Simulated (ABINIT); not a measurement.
# RbBr (Fm-3m): changed settings of a GW run in ABINIT, part 2 of 2

Aim: change inputs of a GW run on RbBr (Fm-3m) and see what moves.

ABINIT 10.8.3; PBE and many-body steps on it, plane waves. Known limits of the many-body steps: not at the basis limit; no spin-orbit coupling.

So far. Step 2 (Screening, 4×4×4 mesh, 310 bands, screening to 217.7 eV): Local fields lower ε∞ by 17 %. Step 3 (Base): The gap on the mesh goes from 4.36 eV to 6.84 eV, a correction of +2.47 eV.

The database entry behind the starting cell differs from later determinations by our own check (about 0.5 % short), so it need not match the best structure at ambient conditions.

### 6. Fewer bands in the self-energy

Level of this step: G0W0 on PBE, plane waves, norm-conserving pseudopotentials (ABINIT).

run.abi reads:

```
acell 3*1.0 Angstrom
rprim 
  -0.000000000000 3.427000000000 3.427000000000
  3.427000000000 -0.000000000000 3.427000000000
  3.427000000000 3.427000000000 -0.000000000000
ntypat 2
znucl 37 35
natom 2
typat 1 2
xred 
  0.000000000000 0.000000000000 0.000000000000
  0.500000000000 0.500000000000 0.500000000000
pp_dirpath "pseudos"
pseudos "Rb.upf, Br.upf"
ecut 19
ngkpt 4 4 4
nshiftk 1
shiftk 0 0 0
kptopt 1
chksymbreak 0
istwfk *1
occopt 1
irdwfk 1
optdriver 4
nband 18
gwcalctyp 0
ecutsigx 19
symsigma 1
nkptgw 1
kptgw 
  0.0000000000 0.0000000000 0.0000000000
bdgw 
  6 12
ecuteps 8
irdscr 1
ppmodel 1
indata_prefix "in"
outdata_prefix "out"
tmpdata_prefix "tmp"
```

Started as:

```
$ OMP_NUM_THREADS=1 mpirun -n 4 abinit run.abi > log
```

What it wrote:

```text
.Version 10.8.3 of ABINIT. v10.8.2 released Aug 2026.

 Symmetries : space group Fm -3 m (#225); Bravais cF (face-center cubic)
[... echo of the input left out ...]
== DATASET  1 ==================================================================
-   mpi_nproc: 4, omp_nthreads: 1 (-1 if OMP is not activated)

--- !DatasetInfo
iteration_state: {dtset: 1, }
dimensions: {natom: 2, nkpt: 8, mband: 18, nsppol: 1, nspinor: 1, nspden: 1, mpw: 2180, }
cutoff_energies: {ecut:  19.0, pawecutdg:  -1.0, }
electrons: {nelect:   1.60000000E+01, charge:   0.00000000E+00, occopt:   1.00000000E+00, tsmear:   1.00000000E-02, }

 SIGMA: Calculation of the GW corrections

 Based on a program developped by R.W. Godby, V. Olevano, G. Onida, and L. Reining.
 Incorporated in ABINIT by V. Olevano, G.-M. Rignanese, and M. Torrent.
.Using double precision arithmetic ; gwpc =  8

[... cell and pseudopotentials left out ...]
--------------------------------------------------------------------------------

 ==== K-mesh for the wavefunctions ====
 Number of points in the irreducible wedge :     8
[... list of points left out ...]
 Together with 48 symmetry operations and time-reversal symmetry
 yields    64 points in the full Brillouin Zone.

 ==== Q-mesh for screening function ====
 Number of points in the irreducible wedge :     8
[... list of points left out ...]
 Together with 48 symmetry operations and time-reversal symmetry
 yields    64 points in the full Brillouin Zone.

 vcoul_init : cutoff-mode = AUXILIARY_FUNCTION
 q-points for optical limit:   1
     1)      0.000010    0.000020    0.000030
 setmesh: FFT mesh size selected  =    36x   36x   36
          total number of points  =        46656

 Number of electrons calculated from density =   16.0000; Expected =   16.0000
[...]
number of q-points in BZ                           64
 number of frequencies for dSigma/dE                 9
 frequency step for dSigma/dE [eV]                0.25
 number of omega for Sigma on real axis              0
 max omega for Sigma on real axis  [eV]           0.00
 zcut for avoiding poles [eV]                     0.10

 EPSILON^-1 parameters (SCR file):
 dimension of the eps^-1 matrix on file            561
 dimension of the eps^-1 matrix used               561
 number of plane-waves for wavefunctions          2109
 number of bands                                   310
 number of q-points in IBZ                           8
 number of frequencies                               2
 number of real frequencies                          1
 number of imag frequencies                          1

 matrix elements of self-energy operator (all in [eV])

 Perturbative Calculation

--- !SelfEnergy_ee
iteration_state: {dtset: 1, }
kpoint     : [   0.000,    0.000,    0.000, ]
spin       : 1
KS_gap     :    4.364
QP_gap     :    6.173
Delta_QP_KS:    1.809
data: !SigmaeeData |
     Band     E0 <VxcDFT>   SigX SigC(E0)      Z dSigC/dE  Sig(E)    E-E0       E
        6  -1.042 -12.668 -16.491   3.105   0.830  -0.204 -13.264  -0.596  -1.638
        7  -1.042 -12.668 -16.491   3.105   0.830  -0.204 -13.264  -0.596  -1.638
        8  -1.042 -12.668 -16.491   3.105   0.830  -0.204 -13.264  -0.596  -1.638
        9   3.322  -6.375  -2.894  -2.101   0.879  -0.137  -5.162   1.213   4.535
       10   6.243  -7.381  -3.248  -1.853   0.882  -0.134  -5.371   2.010   8.253
       11   6.243  -7.381  -3.248  -1.853   0.882  -0.134  -5.371   2.010   8.253
       12   6.243  -7.381  -3.248  -1.853   0.882  -0.134  -5.371   2.010   8.253

== END DATASET(S) ==============================================================
================================================================================

 -outvars: echo values of variables after computation  --------
           etotal      0.0000000000E+00
            nband          18
             nkpt           8
          spgroup         225
 [... the other variables as echoed above ...]

 Calculation completed.
```

Elapsed: 15 s, on 4 MPI ranks of Intel Xeon Platinum 8259CL at 2.50GHz (Skylake/Cascade Lake), shared host; peak memory 1.1 GiB; 57 s of CPU time.

Numbers from this step:

```
G0W0 gap on the points computed              : 6.173 eV
starting gap on the mesh                     : 4.364 eV
k of the valence top                         : 0, 0, 0
k of the conduction bottom                   : 0, 0, 0
Z at the valence top                         : 0.83
Z at the conduction bottom                   : 0.879
least direct G0W0 gap on the computed points : 6.173 eV
```

### 7. Exchange cutoff of one hartree

Changes to run.abi since step 6:

```diff
@@ -24,5 +24,5 @@
 optdriver 4
-nband 18
+nband 310
 gwcalctyp 0
-ecutsigx 19
+ecutsigx 1
 symsigma 1
```

What it wrote:

```text
.Version 10.8.3 of ABINIT. v10.8.2 released Aug 2026.

 Symmetries : space group Fm -3 m (#225); Bravais cF (face-center cubic)
[... echo of the input left out ...]
== DATASET  1 ==================================================================
-   mpi_nproc: 4, omp_nthreads: 1 (-1 if OMP is not activated)

--- !DatasetInfo
iteration_state: {dtset: 1, }
dimensions: {natom: 2, nkpt: 8, mband: 310, nsppol: 1, nspinor: 1, nspden: 1, mpw: 2180, }
cutoff_energies: {ecut:  19.0, pawecutdg:  -1.0, }
electrons: {nelect:   1.60000000E+01, charge:   0.00000000E+00, occopt:   1.00000000E+00, tsmear:   1.00000000E-02, }

 SIGMA: Calculation of the GW corrections

 Based on a program developped by R.W. Godby, V. Olevano, G. Onida, and L. Reining.
 Incorporated in ABINIT by V. Olevano, G.-M. Rignanese, and M. Torrent.
.Using double precision arithmetic ; gwpc =  8

[... cell and pseudopotentials left out ...]
--------------------------------------------------------------------------------

 ==== K-mesh for the wavefunctions ====
 Number of points in the irreducible wedge :     8
[... list of points left out ...]
 Together with 48 symmetry operations and time-reversal symmetry
 yields    64 points in the full Brillouin Zone.

 ==== Q-mesh for screening function ====
 Number of points in the irreducible wedge :     8
[... list of points left out ...]
 Together with 48 symmetry operations and time-reversal symmetry
 yields    64 points in the full Brillouin Zone.

 vcoul_init : cutoff-mode = AUXILIARY_FUNCTION
 q-points for optical limit:   1
     1)      0.000010    0.000020    0.000030
 setmesh: FFT mesh size selected  =    24x   24x   24
          total number of points  =        13824

 Number of electrons calculated from density =   16.0000; Expected =   16.0000
[...]
number of q-points in BZ                           64
 number of frequencies for dSigma/dE                 9
 frequency step for dSigma/dE [eV]                0.25
 number of omega for Sigma on real axis              0
 max omega for Sigma on real axis  [eV]           0.00
 zcut for avoiding poles [eV]                     0.10

 EPSILON^-1 parameters (SCR file):
 dimension of the eps^-1 matrix on file            561
 dimension of the eps^-1 matrix used                27
 number of plane-waves for wavefunctions          2109
 number of bands                                   310
 number of q-points in IBZ                           8
 number of frequencies                               2
 number of real frequencies                          1
 number of imag frequencies                          1

 matrix elements of self-energy operator (all in [eV])

 Perturbative Calculation

--- !SelfEnergy_ee
iteration_state: {dtset: 1, }
kpoint     : [   0.000,    0.000,    0.000, ]
spin       : 1
KS_gap     :    4.364
QP_gap     :    5.215
Delta_QP_KS:    0.851
data: !SigmaeeData |
     Band     E0 <VxcDFT>   SigX SigC(E0)      Z dSigC/dE  Sig(E)    E-E0       E
        6  -1.042 -12.668 -13.958   2.001   0.837  -0.194 -12.072   0.596  -0.446
        7  -1.042 -12.668 -13.958   2.001   0.837  -0.194 -12.072   0.596  -0.446
        8  -1.042 -12.668 -13.958   2.001   0.837  -0.194 -12.072   0.596  -0.446
        9   3.322  -6.375  -1.914  -2.799   0.871  -0.148  -4.927   1.448   4.769
       10   6.243  -7.381  -2.309  -2.816   0.867  -0.153  -5.424   1.956   8.200
       11   6.243  -7.381  -2.309  -2.816   0.867  -0.153  -5.424   1.956   8.200
       12   6.243  -7.381  -2.309  -2.816   0.867  -0.153  -5.424   1.956   8.200

== END DATASET(S) ==============================================================
================================================================================

 -outvars: echo values of variables after computation  --------
           etotal      0.0000000000E+00
            nband         310
             nkpt           8
          spgroup         225
 [... the other variables as echoed above ...]

 Calculation completed.
```

It took 8.3 s on 4 MPI ranks; peak memory 0.58 GiB.

The run ended normally, though the input holds a fault or crude settings.

The fault put into this input: exchange cutoff of one hartree. It printed a gap of 5.21 eV, an artefact of the input.

### 8. More bands than the file holds

Changes to run.abi since step 7:

```diff
@@ -24,5 +24,5 @@
 optdriver 4
-nband 310
+nband 930
 gwcalctyp 0
-ecutsigx 1
+ecutsigx 19
 symsigma 1
```

What it wrote:

```text
.Version 10.8.3 of ABINIT. v10.8.2 released Aug 2026.

 Symmetries : space group Fm -3 m (#225); Bravais cF (face-center cubic)
================================================================================
 Values of the parameters that define the memory need of the present run
     intxc =       0    ionmov =       0      iscf =       7    lmnmax =       6
     lnmax =       6     mgfft =      36  mpssoang =       3    mqgrid =    3001
     natom =       2  nloc_mem =       1    nspden =       1   nspinor =       1
    nsppol =       1      nsym =      48    n1xccc =    2501    ntypat =       2
    occopt =       1   xclevel =       2
-    mband =         930        mffmem =           1         mkmem =           2
       mpw =        2180          nfft =       46656          nkpt =           8
================================================================================
  Rough estimation (10% accuracy) of disk space for files :
================================================================================

--------------------------------------------------------------------------------
------------- Echo of variables that govern the present computation ------------
--------------------------------------------------------------------------------
 -outvars: echo values of preprocessed input variables --------
            acell      1.8897261259E+00  1.8897261259E+00  1.8897261259E+00 Bohr

             bdgw           6      12
      chksymbreak           0
             ecut      1.90000000E+01 Hartree
          ecuteps      8.00000000E+00 Hartree
         ecutsigx      1.90000000E+01 Hartree
          ecutwfn      1.90000000E+01 Hartree
-          fftalg         312
           irdscr           1
           irdwfk           1

              ixc     -101130
[...]
SIGMA: Calculation of the GW corrections

 Based on a program developped by R.W. Godby, V. Olevano, G. Onida, and L. Reining.
 Incorporated in ABINIT by V. Olevano, G.-M. Rignanese, and M. Torrent.
.Using double precision arithmetic ; gwpc =  8

 Real(R)+Recip(G) space primitive vectors, cartesian coordinates (Bohr,Bohr^-1):
 R(1)=  0.0000000  6.4760914  6.4760914  G(1)= -0.0772071  0.0772071  0.0772071
 R(2)=  6.4760914  0.0000000  6.4760914  G(2)=  0.0772071 -0.0772071  0.0772071
 R(3)=  6.4760914  6.4760914  0.0000000  G(3)=  0.0772071  0.0772071 -0.0772071
 Unit cell volume ucvol=  5.4321144E+02 bohr^3
 Angles (23,13,12)=  6.00000000E+01  6.00000000E+01  6.00000000E+01 degrees

--- Pseudopotential description ------------------------------------------------
- Rb Generated using ONCVPSP code by D. R. Hamann
- 37.00000   9.00000  171031                  znucl, zion, pspdat
12 -101130 2 -1 2308                          pspcod,pspxc,lmax,lloc,mmax
     nproj     2     2     2
  pspatm : epsatm=   34.45470878
         --- l  ekb(1:nproj) -->
[...]
pspatm: atomic psp has been read  and splines computed

- Br Generated using ONCVPSP code by D. R. Hamann
- 35.00000   7.00000  171031                  znucl, zion, pspdat
12 -101130 2 -1 1098                          pspcod,pspxc,lmax,lloc,mmax
     nproj     2     2     2
  pspatm : epsatm=   11.64859065
         --- l  ekb(1:nproj) -->
[...]
1    5.292495    0.880691
             2    2.589748    0.385882
 pspatm: atomic psp has been read  and splines computed

   7.37652791E+02                                ecore*ucvol(ha*bohr**3)
--------------------------------------------------------------------------------

--- !ERROR
message: |
    Number of bands stored WFK file is less than required.
    WFK mband: 318, self-energy nband: 930

--- !ERROR
message: |
    Number of bands stored WFK file is less than required.
    WFK mband: 318, self-energy nband: 930

--- from the log ---
Number of bands stored WFK file is less than required.
    WFK mband: 318, self-energy nband: 930
```

Wall time 4.2 s (4 MPI ranks); peak memory 0.21 GiB.

The run stopped with an error after 4.2 s.

The program's words: Number of bands stored WFK file is less than required. WFK mband: 318, self-energy nband: 930

The fault put into this input: more bands than the file holds.

### 9. The runs together

Times are wall times on 4 MPI ranks of Intel Xeon Platinum 8259CL at 2.50GHz (Skylake/Cascade Lake), shared host. The host was busy with other work, so they are no guide to cost. A run's time includes the screening step that it read.

| run | mesh | bands | screening cutoff (eV) | DFT gap (eV) | gap on the mesh (eV) | direct (eV) | ε∞ used | time |
| --- | --- | --- | --- | --- | --- | --- | --- | --- |
| base | 4×4×4 | 310 | 217.7 | 4.364 | 6.836 | 6.836 | 2.37 | 8.1 min |
| exchange cutoff | 4×4×4 | 310 | 217.7 | 4.364 | 6.558 | 6.558 | 2.37 | 6.2 min |
| scissors in G | 4×4×4 | 310 | 217.7 | 4.364 | 6.878 | 6.878 | 2.37 | 8.1 min |
| fewer bands in the self-energy | 4×4×4 | 18 | 217.7 | 4.364 | 6.173 | 6.173 | 2.37 | 6.2 min |

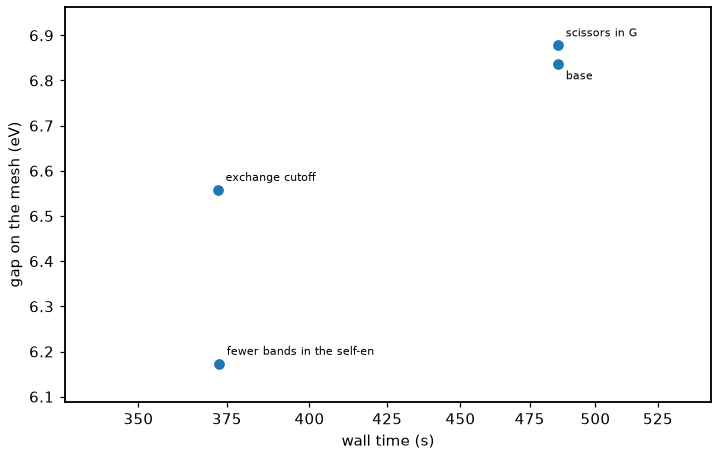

Result against wall time.

### 10. What came out

| Item | Value |
| --- | --- |
| base | 6.836 eV |
| exchange cutoff | 6.558 eV |
| scissors in G | 6.878 eV |
| fewer bands in the self-energy | 6.173 eV |
| known limits | not at the basis limit; no spin-orbit coupling |

Exchange cutoff: −0.278 eV against base (keys changed: ecutsigx). Scissors in G: +0.042 eV against base (keys changed: mbpt_sciss). Fewer bands in the self-energy: −0.663 eV against base (keys changed: nband). Bands and cutoff are finite, so the gap is not at the basis limit. The miss can reach some tenths of an eV and take either sign; the mesh is an error of its own. In the G0W0 runs levels were corrected at 1 k point alone, so a gap called «on the mesh» is the least over those, and an edge elsewhere would be missed. The many-body steps are scalar-relativistic: spin-orbit coupling is not in them.

[Paths, hosts, dates, memory and timing lines, banners, echoed tables and standing remarks are left out of the program output.]

[Logs are printed without paths, hosts, clocks, repeated set-up lines and the standing remarks that a program may print on its own settings, such as how far it seeks lower states.]

[Runs of the session that timed out or met a known fault of the program may be left out.]

[Hosts, paths, dates, database ids (printed as entryN), source tags and the programs' standing remarks are cut or masked in the printed files.]

[G0W0 gaps are taken among the corrected bands and points alone; a level outside them can change the order at an edge.]

[Where the unnamed code stands beside ABINIT at settings called matched, ABINIT's density can come from a denser mesh and the files from another edition; pairs whose starting gaps differed by over 0.03 eV were left out, so agreement reads better than it is.]
